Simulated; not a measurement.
# Exchange couplings of KMnF₃

KMnF₃ (space group Pm3̄m, No. 221), a = 4.189 Å. The couplings belong to the antiferromagnetic state, computed with PBEsol+U (a plane-wave cutoff of 420 eV and 4 × 8 × 8 k-points for the magnetic cell of 10 atoms), with U = 4 eV on Mn d; the moments are 4.18 μB on Mn, counted near the atoms alone. They come from small turns of the moments, whose directions were held while everything else could respond. J is defined by E = −Σ J(ij) e(i)·e(j), with unit vectors along the moments and each pair counted twice, so positive values favour parallel moments.

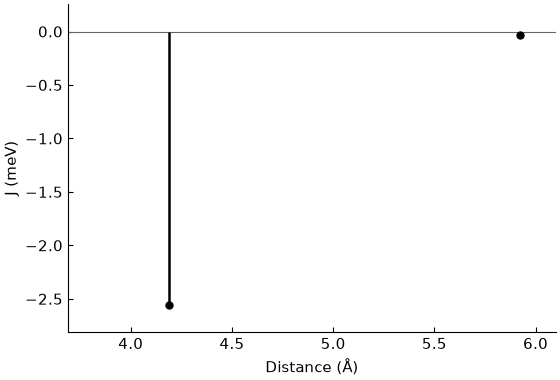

Pairs Mn–Mn at 4.19 Å (6 neighbours) have the strongest coupling: −2.56 meV, which favours antiparallel moments. No pair farther apart than 4.19 Å has more than a tenth of the largest coupling. As a check, the couplings were set against total energies of other collinear orders: the costliest of the three lies 29.0 meV a magnetic atom above this state in self-consistent runs, and 30.7 meV by the couplings. In experiment too, the crystal is an antiferromagnet.

What the underlying runs cost (PBEsol+U, spin-polarised, KMnF3, cutoff 420 eV), all on 4 threads of Arm Neoverse V1, shared host:

| run | atoms | k-mesh | wall time |
| --- | --- | --- | --- |
| SCF | 5 | 8×8×8 | 4.6 s |
| SCF | 10 | 8×8×4 | 12 s |
| SCF | 10 | 8×4×8 | 11 s |
| SCF, exchange couplings and bands, from a saved state | 10 | 4×8×8 | 3.9 min |

Each time is that of one step. Some steps read the files of earlier runs, which need not all be listed here.
